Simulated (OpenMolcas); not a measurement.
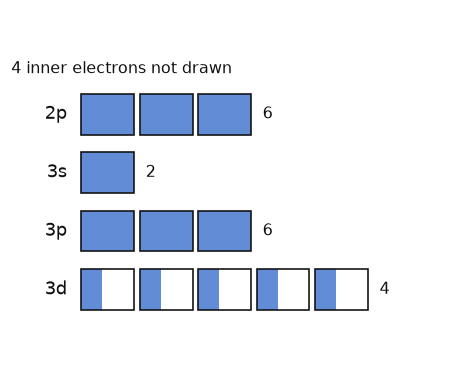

The outer shells of the leading configuration of the lowest level: a box for each of the 2l + 1 orbitals, shaded by the share of the shell that is filled, with the electron count at the right.

## Multiconfigurational calculation: Mn³⁺ (part 1 of 2)

- system: Mn³⁺, among 5 point charges of −2.5 e at 1.76 Å, square pyramid (C4v), axial distortion 0.98, whose field is part of the energies.
- method: state-averaged CASSCF, active space 4 electrons in the shell 3d, basis ANO-RCC-VTZP, DKH2 scalar Hamiltonian, spin-orbit coupling by RASSI with atomic mean-field integrals (OpenMolcas)

## The input
```
&GATEWAY
Coord
1

Mn 0.0 0.0 0.0
Basis=ANO-RCC-VTZP
Group=NoSym
NoMove
AngMom=0.0 0.0 0.0
AMFI
XField
5 Angstrom 0
1.760000 0.000000 0.000000 -2.500000
0.000000 1.760000 0.000000 -2.500000
-1.760000 0.000000 0.000000 -2.500000
0.000000 -1.760000 0.000000 -2.500000
0.000000 0.000000 1.724800 -2.500000
&SEWARD
&RASSCF
FileOrb=start.orb
Symmetry=1
Spin=5
nActEl=4 0 0
Inactive=9
Ras2=5
CIRoot=5 5 1
SDav=5
CIMx=300
Iter=120 100
PrWF=0.3
OrbListing=Nothing
MaxOrb=0
SupSym
1
15 10 11 12 13 14 27 28 29 30 31 32 33 34 35 36
>>> COPY $Project.JobIph JOB001
&RASSCF
FileOrb=start.orb
Symmetry=1
Spin=3
nActEl=4 0 0
Inactive=9
Ras2=5
CIRoot=45 45 1
SDav=45
CIMx=300
Iter=120 100
PrWF=0.3
OrbListing=Nothing
MaxOrb=0
SupSym
1
15 10 11 12 13 14 27 28 29 30 31 32 33 34 35 36
>>> COPY $Project.JobIph JOB002
&RASSCF
FileOrb=start.orb
Symmetry=1
Spin=1
nActEl=4 0 0
Inactive=9
Ras2=5
CIRoot=50 50 1
SDav=50
CIMx=300
Iter=120 100
PrWF=0.3
OrbListing=Nothing
MaxOrb=0
SupSym
1
15 10 11 12 13 14 27 28 29 30 31 32 33 34 35 36
>>> COPY $Project.JobIph JOB003
&RASSI
NrOfJobIphs=3 5 45 50
1 2 3 4 5
1 2 3 4 5 6 7 8 9 10 11 12 13 14 15 16 17 18 19 20 21 22 23 24 25 26 27
28 29 30 31 32 33 34 35 36 37 38 39 40 41 42 43 44 45
1 2 3 4 5 6 7 8 9 10 11 12 13 14 15 16 17 18 19 20 21 22 23 24 25 26 27
28 29 30 31 32 33 34 35 36 37 38 39 40 41 42 43 44 45 46 47 48 49 50
IphNames
JOB001
JOB002
JOB003
EJob
SpinOrbit
DIPRint=1.0
SOCoupling=1000.0
Subsets=2
Property=9
'ANGMOM' 1 'ANGMOM' 2 'ANGMOM' 3 'MLTPL  1' 1 'MLTPL  1' 2 'MLTPL  1' 3
'AMFI' 1 'AMFI' 2 'AMFI' 3
SOProperty=3
'ANGMOM' 1 'ANGMOM' 2 'ANGMOM' 3
```

The file start.orb holds starting orbitals from an earlier step. A driver script formed the levels outside the program, from RASSI's spin-orbit matrix and the active-space energies, averaged over the components of each term or state.

Hardware: 1 CPU thread, shared host.

Run as:
```bash
OMP_NUM_THREADS=1 MOLCAS_MEM=1689 MOLCAS_PROJECT=a pymolcas a.inp > a.log  # once for each step of the input, in one work folder
```

## Output (extracts)
```
--- SEWARD ---
Basis set label: MN.ANO-RCC...6S5P3D2F1G.

      Electronic valence basis set:
      ------------------
      Associated Effective Charge  25.000000 au
      Associated Actual Charge     25.000000 au
      Nuclear Model: Point charge

      Shell  nPrim  nBasis  Cartesian Spherical Contaminant
         s      21       6        X
         p      15       5        X
         d      10       3                 X
         f       6       2                 X
         g       4       1                 X
                  Relativistic Douglas-Kroll-Hess integrals:
                    - DKH order of Hamiltonian: 2
                    - DKH order of Properties : 0
                  Atomic mean-field integrals
--- RASSCF ---
Wave function specifications:
      -----------------------------

      Number of closed shell electrons          18
      Number of electrons in active shells       4
      Max number of holes in RAS1 space          0
      Max nr of electrons in RAS3 space          0
      Number of inactive orbitals                9
      Number of active orbitals                  5
      Number of secondary orbitals              45
      Spin quantum number                      2.0
      State symmetry                             1
Orbital specifications:
      -----------------------

      Symmetry species                           1
                                                 a
      Frozen orbitals                            0
      Inactive orbitals                          9
      Active orbitals                            5
      RAS1 orbitals                              0
      RAS2 orbitals                              5
      RAS3 orbitals                              0
      Secondary orbitals                        45
      Deleted orbitals                           0
      Number of basis functions                 59
      Number of CSFs                             5
      Number of root(s) required                 5
      Iter CI   SX   CI       RASSCF       Energy    max ROT     max BLB   max BLB  Level Ln srch  Step   QN
          iter iter root      energy       change     param      element    value   shift minimum  type update
 Nr of preliminary CI iterations:   1
      Total energies have been shifted. Add                -1000.00 au
        1   1   14    0  -166.56503225    0.00E+00  -2.23E-01*   8  22 1 -3.49E-01*  0.00   0.00    SX    NO
        2   1   20    0  -166.71428736   -1.49E-01* -1.99E-01*   9  23 1  2.29E-01*  0.00   0.00    SX    NO
        3   1   15    0  -166.70076180    1.35E-02* -2.31E-01*   8  22 1 -1.43E-01*  0.00   0.00    SX    NO
        4   1   19    0  -166.72607154   -2.53E-02* -2.98E-01*   9  23 1  1.19E-01*  0.00   0.00    SX    NO
        5   1   15    0  -166.66535106    6.07E-02* -9.34E-02    9  23 1 -1.38E-01*  0.00   0.33    LS   YES
        6   1   16    0  -166.72097327   -5.56E-02*  1.33E-01*  11  28 1  6.12E-02*  0.00   2.14    QN   YES
        7   1   16    0  -166.74380860   -2.28E-02* -1.97E-02   11  33 1 -1.22E-02*  0.00   0.93    QN   YES
        8   1   15    0  -166.74401126   -2.03E-04* -9.97E-03   13  35 1  3.81E-03*  0.00   0.64    QN   YES
        9   1   14    0  -166.74411851   -1.07E-04* -2.59E-03    9  23 1  2.29E-03*  0.00   0.92    QN   YES
       10   1   13    0  -166.74412216   -3.65E-06*  1.66E-03   10  32 1 -9.21E-04*  0.00   0.65    QN   YES
       11   1   13    0  -166.74412388   -1.71E-06*  4.92E-04    7  21 1 -2.77E-04*  0.00   0.84    QN   YES
       12   1   13    0  -166.74412404   -1.58E-07*  7.41E-05    7  21 1  2.08E-04*  0.00   0.71    QN   YES
       13   1    8    0  -166.74412408   -3.98E-08*  7.55E-06   10  32 1 -5.82E-06   0.00   0.98    QN   YES
       14   1    4    0  -166.74412408   -8.07E-11  -3.19E-06   12  34 1  1.39E-06   0.00   0.84    QN   YES
      Convergence after 14 iterations
       15   1    4    0  -166.74412408   -5.00E-12  -3.19E-06   12  29 1 -6.36E-07   0.00   0.84    QN   YES
      Natural orbitals and occupation numbers for root  1
      sym 1:   1.000000   1.000000   1.000000   1.000000   0.000000
      Natural orbitals and occupation numbers for root  2
      sym 1:   0.000000   1.000000   1.000000   1.000000   1.000000
      Natural orbitals and occupation numbers for root  3
      sym 1:   0.000000   1.000000   1.000000   1.000000   1.000000
::    RASSCF root number  1 Total energy:  -1166.78578776
::    RASSCF root number  2 Total energy:  -1166.75364501
::    RASSCF root number  3 Total energy:  -1166.73754427
::    RASSCF root number  4 Total energy:  -1166.72182167
::    RASSCF root number  5 Total energy:  -1166.72182167
--- RASSCF ---
Wave function specifications:
      -----------------------------

      Number of closed shell electrons          18
      Number of electrons in active shells       4
      Max number of holes in RAS1 space          0
      Max nr of electrons in RAS3 space          0
      Number of inactive orbitals                9
      Number of active orbitals                  5
      Number of secondary orbitals              45
      Spin quantum number                      1.0
      State symmetry                             1
Orbital specifications:
      -----------------------

      Symmetry species                           1
                                                 a
      Frozen orbitals                            0
      Inactive orbitals                          9
      Active orbitals                            5
      RAS1 orbitals                              0
      RAS2 orbitals                              5
      RAS3 orbitals                              0
      Secondary orbitals                        45
      Deleted orbitals                           0
      Number of basis functions                 59
      Number of CSFs                            45
      Number of root(s) required                45
      Iter CI   SX   CI       RASSCF       Energy    max ROT     max BLB   max BLB  Level Ln srch  Step   QN
          iter iter root      energy       change     param      element    value   shift minimum  type update
 Nr of preliminary CI iterations:   1
      Total energies have been shifted. Add                -1000.00 au
        1   1   15    0  -166.58116103    0.00E+00   6.15E-02   11  28 1 -1.74E-02*  0.00   0.00    SX    NO
        2   1   19    0  -166.58022451    9.37E-04* -8.60E-02    7  23 1 -2.90E-02*  0.00   0.00    SX    NO
        3   1   20    0  -166.57909951    1.13E-03* -1.38E-01*   7  23 1  2.94E-02*  0.00   0.00    SX    NO
        4   1   18    0  -166.57098505    8.11E-03* -1.69E-01*   7  23 1 -4.74E-02*  0.00   0.00    SX    NO
        5   1   21    0  -166.57291692   -1.93E-03*  1.27E-01*   7  23 1  5.68E-02*  0.00   0.51    SX   YES
        6   1   18    0  -166.57992876   -7.01E-03*  2.23E-02   11  28 1  2.00E-02*  0.00   0.67    QN   YES
        7   1   18    0  -166.58182776   -1.90E-03* -4.63E-02   11  28 1  1.17E-02*  0.00   2.04    SX   YES
        8   1   19    0  -166.58186773   -4.00E-05* -4.94E-02    7  23 1  1.22E-02*  0.00   0.50    SX   YES
        9   1   18    0  -166.58156413    3.04E-04* -3.84E-02   11  28 1  1.24E-02*  0.00   0.46    SX   YES
       10   1   18    0  -166.58237885   -8.15E-04*  1.30E-02    7  23 1  6.78E-03*  0.00   0.70    QN   YES
       11   1   15    0  -166.58255213   -1.73E-04* -1.74E-03   11  28 1  8.17E-04*  0.00   0.87    QN   YES
       12   1   13    0  -166.58255617   -4.04E-06* -1.74E-04    8  22 1 -1.60E-04*  0.00   1.08    QN   YES
       13   1   10    0  -166.58255621   -4.73E-08*  8.60E-05    8  22 1  8.15E-05   0.00   0.72    QN   YES
       14   1    9    0  -166.58255623   -1.10E-08*  1.72E-05    7  23 1  1.13E-05   0.00   0.90    QN   YES
       15   1    8    0  -166.58255623   -3.70E-10   4.11E-06    7  23 1 -8.48E-06   0.00   0.71    QN   YES
      Convergence after 15 iterations
       16   1    8    0  -166.58255623   -9.09E-11   4.11E-06    6  17 1 -3.47E-07   0.00   0.71    QN   YES
      Natural orbitals and occupation numbers for root  1
      sym 1:   0.188076   1.778409   0.946476   0.035125   1.051915
      Natural orbitals and occupation numbers for root  2
      sym 1:   0.188076   1.051915   0.946476   0.035125   1.778408
      Natural orbitals and occupation numbers for root  3
      sym 1:   0.806257   0.998122   1.156464   0.041035   0.998122
::    RASSCF root number  1 Total energy:  -1166.68545736
::    RASSCF root number  2 Total energy:  -1166.68545736
::    RASSCF root number  3 Total energy:  -1166.67304462
::    RASSCF root number  4 Total energy:  -1166.67207709
::    RASSCF root number  5 Total energy:  -1166.66165133
::    RASSCF root number  6 Total energy:  -1166.65910585
::    RASSCF root number  7 Total energy:  -1166.65910585
::    RASSCF root number  8 Total energy:  -1166.65193787
::    RASSCF root number  9 Total energy:  -1166.64463782
::    RASSCF root number 10 Total energy:  -1166.64462576
::    RASSCF root number 11 Total energy:  -1166.64462576
::    RASSCF root number 12 Total energy:  -1166.64379103
::    RASSCF root number 13 Total energy:  -1166.64112868
::    RASSCF root number 14 Total energy:  -1166.63821680
::    RASSCF root number 15 Total energy:  -1166.62958279
::    RASSCF root number 16 Total energy:  -1166.62958279
::    RASSCF root number 17 Total energy:  -1166.62475244
::    RASSCF root number 18 Total energy:  -1166.61987255
::    RASSCF root number 19 Total energy:  -1166.61987255
::    RASSCF root number 20 Total energy:  -1166.61728031
::    RASSCF root number 21 Total energy:  -1166.61232386
::    RASSCF root number 22 Total energy:  -1166.61232386
::    RASSCF root number 23 Total energy:  -1166.61217526
::    RASSCF root number 24 Total energy:  -1166.60396171
::    RASSCF root number 25 Total energy:  -1166.59815377
::    RASSCF root number 26 Total energy:  -1166.59755916
::    RASSCF root number 27 Total energy:  -1166.59755916
::    RASSCF root number 28 Total energy:  -1166.58923166
::    RASSCF root number 29 Total energy:  -1166.57936466
::    RASSCF root number 30 Total energy:  -1166.57936465
--- RASSCF ---
Wave function specifications:
      -----------------------------

      Number of closed shell electrons          18
      Number of electrons in active shells       4
      Max number of holes in RAS1 space          0
      Max nr of electrons in RAS3 space          0
      Number of inactive orbitals                9
      Number of active orbitals                  5
      Number of secondary orbitals              45
      Spin quantum number                      0.0
      State symmetry                             1
Orbital specifications:
      -----------------------

      Symmetry species                           1
                                                 a
      Frozen orbitals                            0
      Inactive orbitals                          9
      Active orbitals                            5
      RAS1 orbitals                              0
      RAS2 orbitals                              5
      RAS3 orbitals                              0
      Secondary orbitals                        45
      Deleted orbitals                           0
      Number of basis functions                 59
      Number of CSFs                            50
      Number of root(s) required                50
      Iter CI   SX   CI       RASSCF       Energy    max ROT     max BLB   max BLB  Level Ln srch  Step   QN
          iter iter root      energy       change     param      element    value   shift minimum  type update
 Nr of preliminary CI iterations:   1
      Total energies have been shifted. Add                -1000.00 au
        1   1   14    0  -166.50249314    0.00E+00  -3.07E-02   11  28 1 -8.73E-03*  0.00   0.00    SX    NO
        2   1   18    0  -166.50233671    1.56E-04*  4.20E-02    7  23 1 -1.48E-02*  0.00   0.00    SX    NO
        3   1   19    0  -166.50200878    3.28E-04*  6.25E-02    7  23 1  1.57E-02*  0.00   0.00    SX    NO
        4   1   18    0  -166.50075574    1.25E-03* -8.29E-02    7  23 1 -2.26E-02*  0.00   0.00    SX    NO
        5   1   20    0  -166.50003171    7.24E-04*  6.37E-02    7  23 1  2.88E-02*  0.00   0.45    SX   YES
        6   1   18    0  -166.50241145   -2.38E-03*  1.30E-02   11  28 1  8.34E-03*  0.00   0.72    QN   YES
        7   1   16    0  -166.50282520   -4.14E-04*  1.33E-02   11  28 1  2.93E-03*  0.00   1.47    SX   YES
        8   1   17    0  -166.50279803    2.72E-05*  1.21E-02    7  23 1  4.25E-03*  0.00   0.44    SX   YES
        9   1   15    0  -166.50284175   -4.37E-05*  4.44E-03    7  23 1 -2.57E-03*  0.00   0.61    QN   YES
       10   1   12    0  -166.50287256   -3.08E-05* -3.38E-04   11  28 1  1.43E-04*  0.00   1.07    QN   YES
       11   1    9    0  -166.50287270   -1.37E-07* -3.06E-05   12  32 1  1.66E-05   0.00   0.95    QN   YES
       12   1    8    0  -166.50287270   -9.43E-10  -9.73E-06    7  23 1  1.10E-05   0.00   0.74    QN   YES
      Convergence after 12 iterations
       13   1    8    0  -166.50287270   -1.56E-10  -9.73E-06    8  22 1  7.52E-07   0.00   0.74    QN   YES
      Natural orbitals and occupation numbers for root  1
      sym 1:   0.135896   1.675667   0.370976   0.141793   1.675667
      Natural orbitals and occupation numbers for root  2
      sym 1:   0.320964   1.630747   0.855986   0.058923   1.133379
      Natural orbitals and occupation numbers for root  3
      sym 1:   0.320964   1.133379   0.855986   0.058923   1.630747
::    RASSCF root number  1 Total energy:  -1166.63913094
::    RASSCF root number  2 Total energy:  -1166.63409846
::    RASSCF root number  3 Total energy:  -1166.63409846
::    RASSCF root number  4 Total energy:  -1166.62349870
::    RASSCF root number  5 Total energy:  -1166.61214515
::    RASSCF root number  6 Total energy:  -1166.61214515
::    RASSCF root number  7 Total energy:  -1166.61141426
::    RASSCF root number  8 Total energy:  -1166.61012933
::    RASSCF root number  9 Total energy:  -1166.60292614
::    RASSCF root number 10 Total energy:  -1166.59417348
::    RASSCF root number 11 Total energy:  -1166.59206992
::    RASSCF root number 12 Total energy:  -1166.59206992
::    RASSCF root number 13 Total energy:  -1166.58941641
::    RASSCF root number 14 Total energy:  -1166.58235103
::    RASSCF root number 15 Total energy:  -1166.57884411
::    RASSCF root number 16 Total energy:  -1166.57583646
::    RASSCF root number 17 Total energy:  -1166.57060037
::    RASSCF root number 18 Total energy:  -1166.56758946
::    RASSCF root number 19 Total energy:  -1166.56758946
::    RASSCF root number 20 Total energy:  -1166.54772619
::    RASSCF root number 21 Total energy:  -1166.54772619
::    RASSCF root number 22 Total energy:  -1166.54496814
::    RASSCF root number 23 Total energy:  -1166.54483034
::    RASSCF root number 24 Total energy:  -1166.54121731
::    RASSCF root number 25 Total energy:  -1166.53766867
::    RASSCF root number 26 Total energy:  -1166.53696136
::    RASSCF root number 27 Total energy:  -1166.53696136
::    RASSCF root number 28 Total energy:  -1166.52757326
::    RASSCF root number 29 Total energy:  -1166.51701900
::    RASSCF root number 30 Total energy:  -1166.51701900
```

(Continued in part 2.) Outcome of the run: converged.

Run time: the OpenMolcas run behind this needed 31 s of wall time on one thread (processor not recorded).
